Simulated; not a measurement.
# Geometry relaxation, with input and output: LaMg₂Ni₉ (part 1 of 3)

- system: LaMg₂Ni₉ (R-3m, 12 atoms in the cell)
- method: DFT PBEsol, scalar-relativistic, plane waves, PAW, spin-polarised

The structure derives from an entry of the Crystallography Open Database.

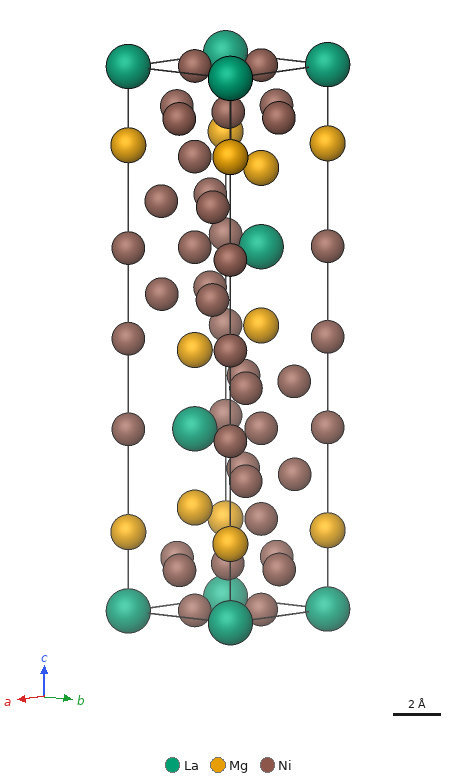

*The structure as given in the input (spheres-only view of the cell 3 times as large as that of the calculation, set on its symmetry axes, seen at an oblique angle). An atom can appear more than once, as a periodic image.*

The input:
```yaml
crystal:
  lattice:
    - [2.4702305, 1.42618824, 7.98476961]
    - [-2.4702305, 1.42618824, 7.98476961]
    - [0.0, -2.85237649, 7.98476961]
  atoms:
    - { symbol: La, position: [0.0, 0.0, 0.0] }
    - { symbol: Mg, position: [0.1447, 0.1447, 0.1447] }
    - { symbol: Mg, position: [0.8553, 0.8553, 0.8553] }
    - { symbol: Ni, position: [0.5, 0.5, 0.5], spin: 0.29 }
    - { symbol: Ni, position: [0.6664166667, 0.6664166667, 0.6664166667], spin: 0.29 }
    - { symbol: Ni, position: [0.3335833333, 0.3335833333, 0.3335833333], spin: 0.29 }
    - { symbol: Ni, position: [0.58665, 0.08275, 0.58665], spin: 0.36 }
    - { symbol: Ni, position: [0.58665, 0.58665, 0.08275], spin: 0.36 }
    - { symbol: Ni, position: [0.08275, 0.58665, 0.58665], spin: 0.36 }
    - { symbol: Ni, position: [0.41335, 0.91725, 0.41335], spin: 0.36 }
    - { symbol: Ni, position: [0.91725, 0.41335, 0.41335], spin: 0.36 }
    - { symbol: Ni, position: [0.41335, 0.41335, 0.91725], spin: 0.36 }
basis:
  ecutwfc: 420
kpoints:
  mp_grid: { grid: [6, 6, 6] }
hamiltonian:
  xc: pbesol
scf:
  occupations: { method: gaussian, width: 0.1 }
output:
  forces: true
  stress: true
  eigenvalues: true
  populations: true
magnetization:
  spin_polarized: true
relax:
  adjacent_minimum: "off"
  f_tol: 0.05
  max_steps: 80
  cell: { stress_tol: 0.5 }
```

Machine: 8 threads of Arm Neoverse N1, 24 GiB of memory available, shared host.

Launch command:
```bash
dft run input.yaml --threads 8 --pin off --max-ram 14336MiB --backend cpu --events-out ev --progress --plain --runs-dir out
```

The program's output:
```
basis.fft_grid_basis auto: the FFT boxes are laid along the combinations [[1, 0, -1], [0, 1, -1], [0, 0, 1]] of the cell's own vectors, 4.940, 4.940 and 8.479 Å long. The dense box has 36×36×60 points. Along the cell's own vectors, as sized, it would have 60×60×60, 2.78 times as many. Of the 12 symmetry operations that the crystal satisfies within crystal.symmetry.tolerance (time reversal apart; of a slab, those that keep its plane) the dense box along the cell's own vectors carries 12, and the one as laid loses 8 of those. basis.fft_grid_basis: typed keeps the cell's own vectors: state it where this run's energies or levels are differenced outside the engine with another run's, or held beside a run that keeps those vectors.
La: projections on atomic orbitals take those of the free atom [Kr 4d10] 4f0 5s2 5p6 5d1 6s2, of charge +0.00 (hamiltonian.pseudopotentials.projection_atoms); the dataset's partial waves leave at most 1.9e-5 of an orbital's norm unspanned inside its sphere
Engine: dft, aarch64-unknown-linux-gnu
Pseudopotentials: kind: paw
Pseudopotential: La, paw, valence charge 11, recommended cutoff 420 eV (normal), La.paw
Pseudopotential: Mg, paw, valence charge 10, recommended cutoff 420 eV (normal), Mg.paw
Pseudopotential: Ni, paw, valence charge 18, recommended cutoff 420 eV (normal), Ni.paw
Functional definition: PBEsol
  exchange = pbesol_x
  correlation = pbesol_c
Crystal: 12 atoms, lattice volume = 168.783 Å³
Basis set: ecut = 420 eV, 3321 PW (Γ), FFT grids on a1−a3, a2−a3, a3, exchange–correlation on 72×72×120 points (8 copies of the dense FFT grid, shifted against one another)
Bands: 118, of which v1, the nominal top of the filled ones, is band 97 counted from 1 (96 counted from 0)
Symmetry: 12 space group operations
Space group: R-3m (ITA 166), of the structure as read, at distance tolerance 5.5e-5 Å
Magnetic group: BNS 166.97 (UNI 1327), of the structure as read, at distance tolerance 5.5e-5 Å
k-points: 32 of 216
Non-local potential: La, projectors of the file, l = 0: 3, l = 1: 2, l = 2: 2, l = 3: 3
Non-local potential: Mg, projectors of the file, l = 0: 3, l = 1: 2, l = 2: 1
Non-local potential: Ni, projectors of the file, l = 0: 3, l = 1: 2, l = 2: 3, l = 3: 1
PAW form: soft (Blöchl's): semilocal exchange-correlation on the pseudo side does not see the compensation charge
PAW frozen core: La, regenerated for the run's functional, and the local potential with it (the file was generated under x = pbe(κ = 0.804, μ = 0.2195149727645171), c = pbe(β = 0.06672455060314922))
PAW frozen core: Mg, regenerated for the run's functional, and the local potential with it (the file was generated under x = pbe(κ = 0.804, μ = 0.2195149727645171), c = pbe(β = 0.06672455060314922))
PAW frozen core: Ni, regenerated for the run's functional, and the local potential with it (the file was generated under x = pbe(κ = 0.804, μ = 0.2195149727645171), c = pbe(β = 0.06672455060314922))
PAW one-centre angular grid: La, 590 points (default); XC on 64 Gauss nodes
PAW one-centre angular grid: Mg, 110 points (default); XC on 64 Gauss nodes
PAW one-centre angular grid: Ni, 590 points (default); XC on 64 Gauss nodes
Initial density: superposition of atomic densities (chi_scale 0.1, normalization cell, long waves kept (reshape's long-wave potential 0.00 eV rms))
Starting moments: Σ|m| = 3.03 μB on 9 of 12 sites
Initial wavefunctions: pseudopotential atomic-orbital guess
Functional: x = pbesol(κ = 0.804, μ = 0.12345679012345678), c = pbesol(β = 0.046)
SCF iter   1: F=—  HF=-62233.100883 eV  |F-HF|=—  |Δ(HF+E_count)|=         —  Δρ=8.07e-2 (↑6.93e-2 ↓8.07e-2)  dr2=3.87e1  dr2_m=8.99e-2  M=2.874 μB ∫|m|=3.262 μB  β_m=0.30  ethr=3.10e-3  ⟨swp⟩=5.5  Hψ=22087  notcnv=0  defer=19
Mixer restart at iter 1: flushing history
preconditioner: auto → Kerker (q_TF=auto, 2.790 Å⁻¹)  [metal: Δε(μ)=0.005 eV  Ē_g=5.107 eV  σ=0.100 eV  W_gap=0.03  n_scr=60 (ndim 8)  ℏωp=29.0 eV  f_vac=0.000  D(μ)=17.82/eV (n_scr^D=232)]
spin=Collinear: Kerker preconditioning applied to the charge; magnetization (m = ρ↑ − ρ↓) channel mixes plain (no charge-response kernel on spin).
SCF iter   2: F=—  HF=-62222.982675 eV  |F-HF|=—  |Δ(HF+E_count)|=    1.01e1  Δρ=2.32e-2 (↑2.32e-2 ↓2.00e-2)  dr2=5.68e0  dr2_m=6.80e-2  M=2.896 μB ∫|m|=3.294 μB  β_m=0.28  ethr=3.10e-3  ⟨swp⟩=2.8  Hψ=14217  notcnv=0  defer=837
SCF iter   3: F=—  HF=-62226.015784 eV  |F-HF|=—  |Δ(HF+E_count)|=    3.03e0  Δρ=1.65e-2 (↑1.65e-2 ↓1.51e-2)  dr2=4.29e0  dr2_m=4.07e-2  M=2.864 μB ∫|m|=3.297 μB  β_m=0.64  ethr=2.94e-3  ⟨swp⟩=2.0  Hψ=9119  notcnv=0  defer=865
SCF iter   4: F=—  HF=-62232.531815 eV  |F-HF|=—  |Δ(HF+E_count)|=    6.52e0  Δρ=2.54e-2 (↑2.30e-2 ↓2.54e-2)  dr2=4.60e0  dr2_m=8.29e-3  M=2.619 μB ∫|m|=3.196 μB  β_m=0.61  ethr=2.22e-3  ⟨swp⟩=2.2  Hψ=10395  notcnv=0  defer=863
SCF iter   5: F=—  HF=-62232.790639 eV  |F-HF|=—  |Δ(HF+E_count)|=   2.59e-1  Δρ=8.80e-3 (↑8.74e-3 ↓8.80e-3)  dr2=4.70e-1  dr2_m=1.51e-3  M=2.498 μB ∫|m|=3.056 μB  β_m=0.68  ethr=2.22e-3  ⟨swp⟩=2.0  Hψ=11621  notcnv=0  defer=871
SCF iter   6: F=—  HF=-62232.688294 eV  |F-HF|=—  |Δ(HF+E_count)|=   1.02e-1  Δρ=7.49e-3 (↑7.49e-3 ↓6.68e-3)  dr2=3.24e-1  dr2_m=9.06e-4  M=2.435 μB ∫|m|=2.991 μB  β_m=0.66  ethr=2.43e-4  ⟨swp⟩=2.0  Hψ=13949  notcnv=0  defer=869
SCF iter   7: F=—  HF=-62232.627006 eV  |F-HF|=—  |Δ(HF+E_count)|=         —  Δρ=8.45e-3 (↑5.97e-3 ↓8.45e-3)  dr2=2.22e-1  dr2_m=8.42e-3  M=2.397 μB ∫|m|=2.938 μB  β_m=0.66  ethr=1.68e-4  ⟨swp⟩=2.0  Hψ=12294  notcnv=0  defer=870
Mixer restart at iter 7: flushing history
SCF iter   8: F=—  HF=-62232.695203 eV  |F-HF|=—  |Δ(HF+E_count)|=   6.82e-2  Δρ=1.04e-2 (↑8.55e-3 ↓1.04e-2)  dr2=4.26e-1  dr2_m=3.37e-3  M=2.343 μB ∫|m|=2.869 μB  β_m=0.42  ethr=1.15e-4  ⟨swp⟩=2.1  Hψ=14947  notcnv=0  defer=881
SCF iter   9: F=—  HF=-62232.630011 eV  |F-HF|=—  |Δ(HF+E_count)|=   6.52e-2  Δρ=1.74e-3 (↑1.74e-3 ↓1.13e-3)  dr2=1.97e-2  dr2_m=6.04e-4  M=2.398 μB ∫|m|=2.925 μB  β_m=0.71  ethr=1.15e-4  ⟨swp⟩=2.0  Hψ=12830  notcnv=0  defer=880
SCF iter  10: F=—  HF=-62232.632386 eV  |F-HF|=—  |Δ(HF+E_count)|=   2.38e-3  Δρ=1.24e-3 (↑8.56e-4 ↓1.24e-3)  dr2=6.72e-3  dr2_m=2.27e-4  M=2.443 μB ∫|m|=2.959 μB  β_m=0.72  ethr=1.02e-5  ⟨swp⟩=1.8  Hψ=8695  notcnv=0  defer=880
SCF iter  11: F=—  HF=-62232.632815 eV  |F-HF|=—  |Δ(HF+E_count)|=   4.29e-4  Δρ=1.63e-3 (↑1.63e-3 ↓1.27e-3)  dr2=7.97e-3  dr2_m=1.16e-4  M=2.455 μB ∫|m|=2.970 μB  β_m=0.58  ethr=3.48e-6  ⟨swp⟩=2.0  Hψ=13883  notcnv=0  defer=880
SCF iter  12: F=—  HF=-62232.631970 eV  |F-HF|=—  |Δ(HF+E_count)|=   8.44e-4  Δρ=9.34e-4 (↑9.34e-4 ↓6.45e-4)  dr2=2.65e-3  dr2_m=4.45e-5  M=2.458 μB ∫|m|=2.975 μB  β_m=0.74  ethr=3.48e-6  ⟨swp⟩=2.0  Hψ=9019  notcnv=0  defer=880
SCF iter  13: F=—  HF=-62232.631658 eV  |F-HF|=—  |Δ(HF+E_count)|=   3.13e-4  Δρ=6.26e-4 (↑4.83e-4 ↓6.26e-4)  dr2=1.30e-3  dr2_m=3.32e-5  M=2.467 μB ∫|m|=2.986 μB  β_m=0.52  ethr=1.37e-6  ⟨swp⟩=2.0  Hψ=10434  notcnv=0  defer=880
SCF iter  14: F=—  HF=-62232.631464 eV  |F-HF|=—  |Δ(HF+E_count)|=   1.94e-4  Δρ=1.61e-4 (↑7.24e-5 ↓1.61e-4)  dr2=2.56e-5  dr2_m=1.29e-5  M=2.471 μB ∫|m|=2.991 μB  β_m=0.76  ethr=6.73e-7  ⟨swp⟩=2.0  Hψ=11704  notcnv=0  defer=880
SCF iter  15: F=—  HF=-62232.631473 eV  |F-HF|=—  |Δ(HF+E_count)|=   9.10e-6  Δρ=5.61e-5 (↑3.50e-5 ↓5.61e-5)  dr2=2.25e-6  dr2_m=2.86e-6  M=2.476 μB ∫|m|=2.998 μB  β_m=0.88  ethr=1.33e-8  ⟨swp⟩=2.0  Hψ=11633  notcnv=0  defer=880
SCF iter  16: F=—  HF=-62232.631473 eV  |F-HF|=—  |Δ(HF+E_count)|=   3.76e-7  Δρ=3.50e-5 (↑2.06e-5 ↓3.50e-5)  dr2=3.99e-6  dr2_m=1.33e-7  M=2.478 μB ∫|m|=3.001 μB  β_m=0.94  ethr=1.17e-9  ⟨swp⟩=2.0  Hψ=13249  notcnv=0  defer=880
SCF iter  17: F=—  HF=-62232.631473 eV  |F-HF|=—  |Δ(HF+E_count)|=   5.03e-7  Δρ=2.20e-5 (↑1.26e-5 ↓2.20e-5)  dr2=1.83e-6  dr2_m=8.31e-8  M=2.479 μB ∫|m|=3.002 μB  β_m=0.97  ethr=1.17e-9  ⟨swp⟩=2.0  Hψ=10214  notcnv=0  defer=880
SCF iter  18: F=—  HF=-62232.631474 eV  |F-HF|=—  |Δ(HF+E_count)|=   2.94e-7  Δρ=1.83e-5 (↑1.45e-5 ↓1.83e-5)  dr2=1.57e-6  dr2_m=1.33e-8  M=2.478 μB ∫|m|=3.002 μB  β_m=0.77  ethr=9.46e-10  ⟨swp⟩=1.0  Hψ=7552  notcnv=0  defer=880
SCF iter  19: F=—  HF=-62232.631473 eV  |F-HF|=—  |Δ(HF+E_count)|=   1.98e-7  Δρ=9.02e-6 (↑4.32e-6 ↓9.02e-6)  dr2=2.07e-7  dr2_m=9.38e-9  M=2.478 μB ∫|m|=3.001 μB  β_m=0.73  ethr=8.13e-10  ⟨swp⟩=2.0  Hψ=10347  notcnv=0  defer=880
SCF iter  20: F=—  HF=-62232.631473 eV  |F-HF|=—  |Δ(HF+E_count)|=   3.74e-9  Δρ=2.65e-6 (↑1.88e-6 ↓2.65e-6)  dr2=2.83e-8  dr2_m=3.27e-10  M=2.478 μB ∫|m|=3.001 μB  β_m=0.71  ethr=1.07e-10  ⟨swp⟩=2.0  Hψ=11813  notcnv=0  defer=880
SCF iter  21: F=-62232.631473 eV  HF=-62232.631473 eV  |F-HF|=7.16e-8  |Δ(HF+E_count)|=   1.47e-9  Δρ=4.02e-6 (↑2.42e-6 ↓4.02e-6)  dr2=7.53e-8  dr2_m=1.30e-9  M=2.478 μB ∫|m|=3.001 μB  ethr=1.46e-11  ⟨swp⟩=9.1  Hψ=32703  notcnv=0
SCF 1 converged in 21 iterations: F = -62232.631473 eV  dr2 = 7.53e-8
  greatest PAW one-centre occupation: 1.001 electrons in one spin orbital (limit 2), on the Ni atom at site 5 (counted from 0), in its partial waves of l = 1
relax step   1: F+E_penalty+E_count = -62232.63147338 eV  Δ(F+E_penalty+E_count) = +0.000e0 eV  max|allowed force component| = 9.158e-2 eV/Å  Δτ_max = 0.0000 Å  P = -8.194 GPa  Ω = 168.783 Å³  (21 SCF iters, dr2 threshold 1.00e-7 eV, accepted)
Crystal: 12 atoms, lattice volume = 160.703 Å³
Basis set: ecut = 420 eV, 3093 PW (Γ), FFT grids on a1−a3, a2−a3, a3, exchange–correlation on 72×72×120 points (8 copies of the dense FFT grid, shifted against one another)
Initial density: handed on by an earlier stage of this run
Starting moments: Σ|m| = 3.03 μB on 9 of 12 sites; this step starts from the density that it was given
Initial wavefunctions: those handed on with the density
iter 1 solved again at ethr=1.22e-4 eV; its pass at ethr=3.10e-3 eV (dr2=2.35e-1 eV) is discarded
```

Time and hardware: the PBEsol cell relaxation behind this (12 atoms in its input) took 2.3 min of wall time on 8 threads of Arm Neoverse N1. The machine was shared with other jobs. The program was a development build.
